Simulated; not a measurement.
# Na_Ca (+1) in a 54-atom cell of CaO (Fm-3m), part 2 of 2

Aim: the structure, spin and electronic states of Na_Ca in CaO (Fm-3m) with charge +1. The model is a cell of 54 host atoms with 1 Ca taken out and 1 Na put in.

Plane-wave PAW DFT, r2SCAN; relaxation and single points of a defect supercell at fixed charge in a uniform background.

So far: Set-up; Geometry, r2SCAN.

## (2) Geometry, r2SCAN (continued)

Level of this step: plane-wave PAW DFT, r2SCAN; relaxation of all atoms of a defect supercell at fixed charge in a uniform background; PAW set soft_1.

Relaxation path:

```
step  energy less that of the first step (eV)  largest force component (eV/Å)
   1                                   0.0000                          0.8891
   2                                  -0.1183                          0.8884
   3                                  -0.8136                          0.0488
   4                                  -0.8153                          0.0039
```

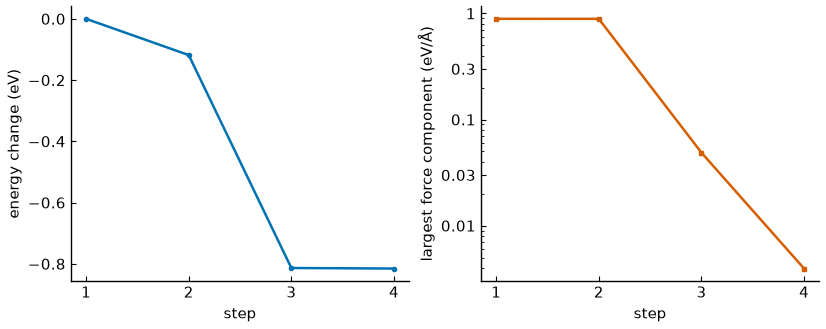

Energy and largest force along the relaxation.

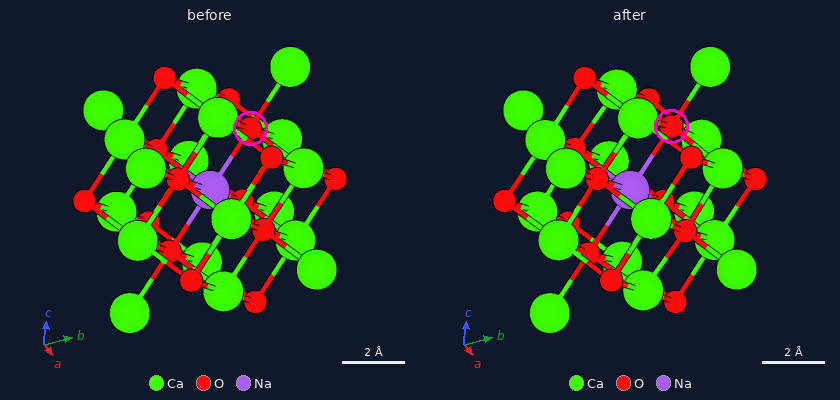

Before and after: the atoms that start within 5 Å of the centre. O34, which moves most, is ringed if it is among them.

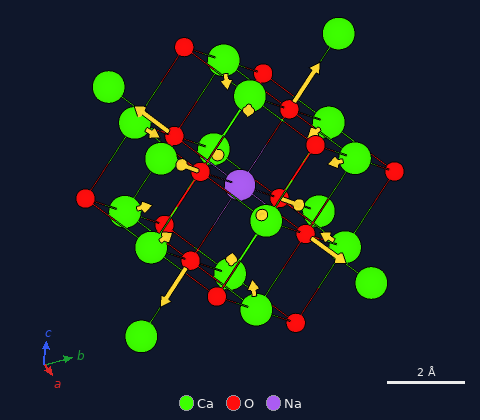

Displacements in the relaxation from the typed sites near the centre, exaggerated, the mean shift taken out; the longest in the cell stands for 0.08 Å.

The atoms that moved most (Å, from the sites as typed, ahead of the random displacement, the mean shift of all atoms taken out):

```
atom      dx      dy      dz  length
 O34   0.083   0.001   0.001   0.083
 O32  -0.001  -0.083  -0.001   0.083
 O28   0.000  -0.001  -0.082   0.082
 O50   0.001   0.001   0.082   0.082
 O46   0.001   0.082   0.001   0.082
 O44  -0.082  -0.001  -0.001   0.082
 Ca9   0.022  -0.022   0.000   0.031
Ca13   0.022   0.000  -0.022   0.031
```

The largest force component ends at 0.0039 eV/Å, within the tolerance of 0.02 eV/Å. The energy fell by 0.82 eV, counted from the randomly displaced start.

Neighbours of Na51 at the end:

```
atom  distance (Å)
 O34         2.480
 O50         2.480
 O32         2.480
 O28         2.480
 O44         2.480
 O46         2.480
Ca21         3.360
Ca37         3.360
Ca35         3.360
Ca39         3.361
Ca33         3.361
Ca13         3.361
Ca47         3.361
Ca53         3.361
 Ca9         3.361
Ca49         3.361
```

## (3) Levels and charges at this geometry

Defect states can disperse in a cell of this size, so the energy is taken again at a 2×2×2 shifted mesh, on the relaxed structure. This run also reports how far each state near the gap is spread.

The sampling is now a 2×2×2 shifted mesh.

Contents of qp1.point/input.yaml:

```yaml
crystal:
  checkpoint: "../qp1.relax_smeared.run"
  host: checkpoint
total_charge: 1
basis:
  ecutwfc: 500
  xc_grid: 2
hamiltonian:
  xc: r2scan
  pseudopotentials: { kind: paw, paw: { folder: soft_1 } }
kpoints:
  mp_grid: { grid: [2, 2, 2], shift: [0.5, 0.5, 0.5] }
scf:
  occupations: { method: fermi_dirac, width: 0.01 }
  max_iter: 80
output:
  forces: true
  eigenvalues: true
  charged_corrections:
    epsilon: 3.85
    static_epsilon: 16.67
    defect_position: [0.666667, 0.666667, 0.333333]
  eigenstates: { localisation: true }
  populations: true
  band_densities: [{ bands: [v1, v1] }, { bands: [c1, c1] }]
  write_density: true
  write_potential: true
  volumetric_format: npy
checkpoint:
  read: "../qp1.relax_smeared.run"
  write: "../qp1.point.run"
  compress: false
  write_wavefunctions: false
  write_every: 100000
```

The run is started by

```
> dft run input.yaml --threads 8 --pin off --max-ram 15073MiB --backend cpu --events-out ev --progress --plain --runs-dir out
```

Numbers of over 12 decimals in the logs are rounded to 6 here.

The log of the run:

```text
[...]
crystal.checkpoint: the structure is that of <dir>, a `relax` run, at its step 4: its result, under r2scan at a charge of 1 e; 54 atoms read, 0 with a starting moment; crystal.structure_sha256 for this input is
[...]
Crystal: 54 atoms, lattice volume = 744.345 Å³
Basis set: ecut = 500 eV, 18883 PW (Γ), exchange–correlation on 150×150×150 points (8 copies of the dense FFT grid, shifted against one another)
Bands: 269, of which v1, the nominal top of the filled ones, is band 215 counted from 1 (214 counted from 0)
Symmetry: 1 space group operations
[...]
k-points: 4 of 8 (time reversal used)
[...]
Stability of the state it starts from, as read at its close in the unpolarized treatment: not read negative (Ritz values of 1 − χ₀K, real part plus size of imaginary part, from 1.1 to 1.2, by its mixing steps under no symmetry)
[...]
SCF iter  10: F=-64309.654847 eV  HF=-64309.654847 eV  |F-HF|=4.56e-8  |Δ(HF+E_count)|=   1.29e-7  Δρ=2.61e-6  dr2=9.33e-8  dr2_τ=3.16e-9  ethr=2.33e-11  ⟨swp⟩=21.5  Hψ=8813  notcnv=0
SCF 1 converged in 10 iterations: F = -64309.654847 eV  dr2 = 9.33e-8
[...]
SCF converged after 10 iterations
Free energy (F): -64309.654847 eV
[...]
Internal energy: -64309.640006 eV  (E = F + TS)
E sigma→0 (E₀):  -64309.647427 eV
Entropy (-TS):   -0.014841 eV (-0.275 meV/atom)
Fermi energy:    6.975970 eV
[...]
--- Forces (eV/Å), atoms counted from 1 ---
  atom   1  Ca     0.00651009     0.00872365     0.00402113
  atom   2  O     -0.00464430    -0.00202877     0.00298147
  [... 18 atoms left out ...]
  atom  21  Ca     0.00267088    -0.00204341     0.00113409
  [... 6 atoms left out ...]
  atom  28  O      0.00593593     0.01125859     0.00621890
  [... 3 atoms left out ...]
  atom  32  O      0.01185331     0.00718614     0.00946230
  [... 1 atom left out ...]
  atom  34  O     -0.00697206    -0.01158268    -0.00788257
  atom  35  Ca     0.00470981     0.00212815    -0.00317064
  [... 3 atoms left out ...]
  atom  39  Ca     0.00548670     0.00371752     0.00613232
  [... 4 atoms left out ...]
  atom  44  O      0.00461502     0.01362007     0.00777177
  [... 1 atom left out ...]
  atom  46  O     -0.01359223    -0.00592625    -0.01078426
  [... 3 atoms left out ...]
  atom  50  O     -0.00950273    -0.00885245    -0.00669184
  atom  51  Na     0.00006081     0.00006419    -0.00043191
  [... 3 atoms left out ...]
  max |Σ_I F_I| component: 6.73e-2 eV/Å
--- Charged-cell corrections in eV (Makov–Payne, q = +1.000 e, ε = 3.850 of the electrons, 16.670 with the ions) ---
[...]
E_corr1          = +0.595995  (monopole, q²α_M/2εL)
  F Makov-Payne    = n/a  (the rows are of the electrons' constant alone; dft place-levels tells what screens the charge)
[...]
--- Band table (eV) ---
[...]
[... further k-points left out ...]
--- Löwdin populations: 54 sites ---
  site symbol       q [e]
     0     Ca      8.3297
     1      O      7.3225
  [... 18 atoms left out ...]
    20     Ca      8.3265
  [... 6 atoms left out ...]
    27      O      7.3012
  [... 3 atoms left out ...]
    31      O      7.3010
  [... 1 atom left out ...]
    33      O      7.3010
    34     Ca      8.3264
  [... 3 atoms left out ...]
    38     Ca      8.3264
  [... 4 atoms left out ...]
    43      O      7.3012
  [... 1 atom left out ...]
    45      O      7.3011
  [... 3 atoms left out ...]
    49      O      7.3011
    50     Na      8.3192
  [... 3 atoms left out ...]
  spilling = 0.017343 (of n_electrons = 430.000000)
--- Band densities, each state counted as filled ---
  window                                       electrons  max residual (eV)  cut levels
  bands: [v1, v1]                               2.000000             1.0e-5           1
  bands: [c1, c1]                               2.000000             1.0e-5           1
```

Wall time 1.7 min (8 threads of Arm Neoverse N1, shared host); peak memory 4.8 GiB; 13 min of CPU time.

Under r2SCAN at a 2×2×2 shifted mesh the largest force component on this structure is 0.01 eV/Å.

From eigenstates.tsv, first k-point; energies on the run's zero. The participation number counts the atoms that a state is spread over, of 54; bands count from 0.

| spin | band | energy (eV) | occupation | participation | largest share on | share |
| --- | --- | --- | --- | --- | --- | --- |
| both | 208 | 6.769 | 2.00 | 23.1 | O32 | 0.08 |
| both | 209 | 6.770 | 2.00 | 23.0 | O28 | 0.08 |
| both | 210 | 6.783 | 2.00 | 21.7 | O32 | 0.06 |
| both | 211 | 6.803 | 2.00 | 17.7 | O32 | 0.11 |
| both | 212 | 6.803 | 2.00 | 17.6 | O50 | 0.13 |
| both | 213 | 6.931 | 1.98 | 29.9 | O46 | 0.04 |
| both | 214 | 7.069 | 0.00 | 28.6 | O34 | 0.05 |
| both | 215 | 7.069 | 0.00 | 28.6 | O50 | 0.05 |
| both | 216 | 12.027 | 0.00 | 43.8 | Ca5 | 0.03 |
| both | 217 | 12.046 | 0.00 | 44.2 | Ca5 | 0.03 |
| both | 218 | 12.046 | 0.00 | 44.3 | Ca5 | 0.03 |

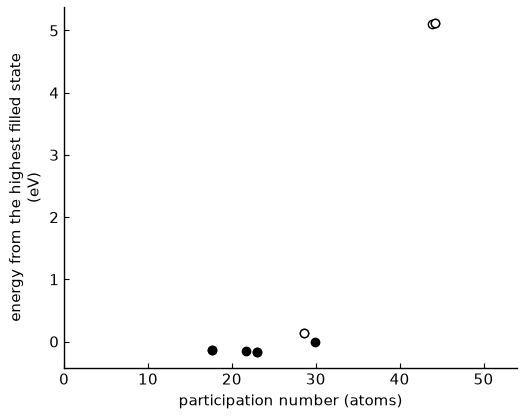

States next to the filling edge at the first k-point: energy against spread. Filled marks are occupied, open marks empty.

Valence electrons by atom (Löwdin), nearest atoms first, with the excess over far atoms of the same element, which can also hold differences between inequivalent host sites (the log counts sites from 0):

```csv
atom,distance from the centre (Å),electrons,excess
Na51,0.01,8.319,-
O34,2.47,7.301,-0.021
O32,2.48,7.301,-0.021
O28,2.48,7.301,-0.021
O50,2.48,7.301,-0.021
O46,2.49,7.301,-0.021
O44,2.49,7.301,-0.021
Ca21,3.35,8.326,-0.004
```

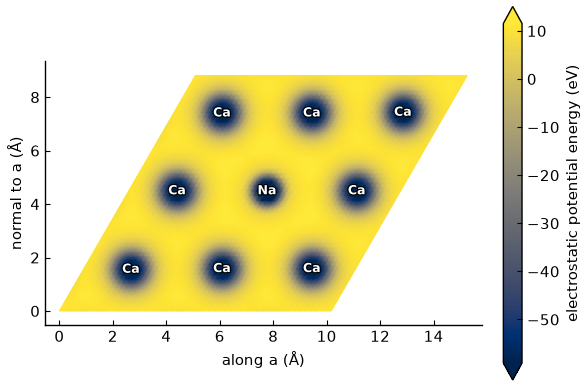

Electrostatic potential energy in the ac plane at fractional y = 0.667, through the centre, with atoms of Ca and Na within 0.45 Å of it. With pseudopotentials it is smooth inside the atoms' cores, unlike the true potential.

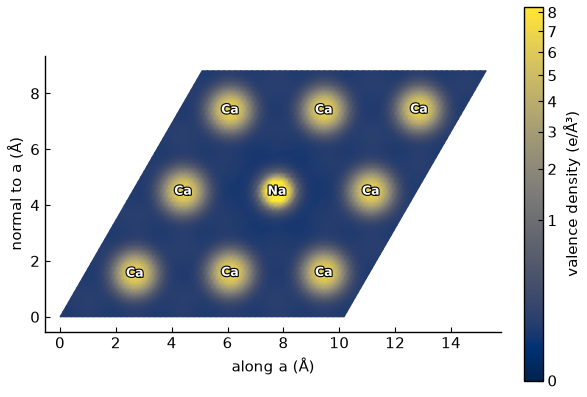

Valence density in the ac plane at fractional y = 0.667, through the centre, with atoms of Ca and Na within 0.45 Å of it. It is the smooth field of the valence electrons, not physical close to the nuclei. The colour scale is stretched toward low values.

From the caveats of place-levels on the r2SCAN run of this state at a 2×2×2 shifted mesh, each cut to its opening words:

- charge +1: how wide its charge is, is not read beside other atoms or cores, and a band state would take no correction
- charge +1: a band-filling correction moves a carrier to the host's band edge, which changes its energy by -0.161 eV
- charge +1: its alignment with the host at atomic sites is doubtful: the cell is too small to show whether the defect's potential has decayed: take a larger one

## (4) What came out

```
charge                                                                 : +1
total moment                                                           : none, the run has no spin polarisation
energy gained in the first finished relaxation of this state as set up : 0.82 eV, from the randomly displaced start
largest displacement from the ideal sites                              : 0.08 Å
neighbours of Na51                                                     : O 2.48, O 2.48, O 2.48, O 2.48, O 2.48, O 2.48 Å
move of Na51 off its site                                              : 0.00 Å
states at the filling edge                                             : filled in part
```

At charge +1 the cell relaxes by 0.82 eV from its start (a figure that depends in part on that start) in its first finished relaxation; after the last one (r2SCAN) atoms stand up to 0.08 Å from the ideal sites. place-levels (r2SCAN) holds charge +1 at 0 μB (lowest) and 2 μB (0.00 eV over the lowest), and puts (+1/0) at 0.00 eV (with band filling) above the valence top, with a gap of 4.20 eV. The energy fell by 0.815 eV from the randomly displaced start; against the sites as typed, O34 ends farthest off, by 0.08 Å, once the mean shift is taken out. Against a neutral run at the same places, place-levels reads the difference in charge as wide (4.01 Å where it is widest against the cell, wide from 1.44 Å); the carrier so read can be that of either run. Under r2SCAN at a 2×2×2 shifted mesh, some levels at the filling edge are filled in part, under a smearing of 0.01 eV. Under r2SCAN at a 2×2×2 shifted mesh, the place-levels run that reads this state adds a band-filling term of -0.16 eV, which it does where it finds carriers beyond a band edge of the host. Fixed occupations did not converge here, and a width of 0.01 eV did. What this leaves open: r2SCAN makes the gap too small and tends to spread out bound carriers.

[Logs are printed without paths, hosts, clocks, repeated set-up lines and the standing remarks that a program may print on its own settings, such as how far it seeks lower states.]

[Hosts, paths, dates, database ids (printed as entryN), source tags and the programs' standing remarks are cut or masked in the printed files.]

[A defect's name tells the site on which it was built; relaxed atoms can leave that site.]

[For some hosts the program warned that the k-mesh of the response run may be too coarse for force constants and the static dielectric constant; such warnings are not shown here.]
